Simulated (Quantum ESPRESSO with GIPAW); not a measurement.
# ¹⁹F NMR spectrum of InF₃, calculated

InF₃, trigonal, space group R3̄c (No. 167). The magnetic shielding tensors come from a GIPAW calculation (PBEsol, Quantum ESPRESSO), after atoms and cell had been relaxed. A straight line, fitted to 13 measured shifts of other solids with a scatter of 6.7 ppm, turns shielding into shift; the zero is CFCl₃. The spectrum is drawn from the tensors for spinning at 40 kHz in 14.1 T, with lines 2.0 ppm wide; couplings between nuclei are left out.

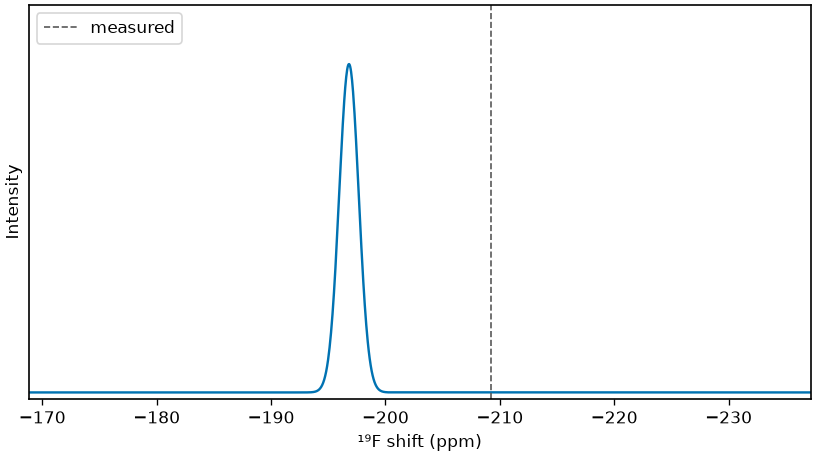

All F atoms are equivalent, each with two In at 2.08 Å.

Spinning sidebands, none over 4 % of the strongest line, lie outside the window. Measured shift (dashed): −209.2 ppm, in “NMR shieldings from density functional perturbation theory: GIPAW versus all-electron calculations” (2016, arXiv:1609.03770), which quotes earlier work. The calculation misses it by 12.4 ppm. No spin–orbit coupling is included, which matters for In and for light atoms bound to it.

Wall times in the study that this comes from, which may hold more runs than are used here (PBEsol, InF3, 8 atoms, k-mesh 3×3×3, cutoff 55 Ry), all on 4 MPI ranks of Arm Neoverse V2, shared host:

| program | run | wall time |
| --- | --- | --- |
| Quantum ESPRESSO's pw.x | SCF | 17 s |
| Quantum ESPRESSO's gipaw.x | NMR shieldings | 3.6 min |

Each time is that of one step. Some steps read the files of earlier runs, which need not all be listed here.

[This study's Quantum ESPRESSO runs used a patched development version (8.0dev).]
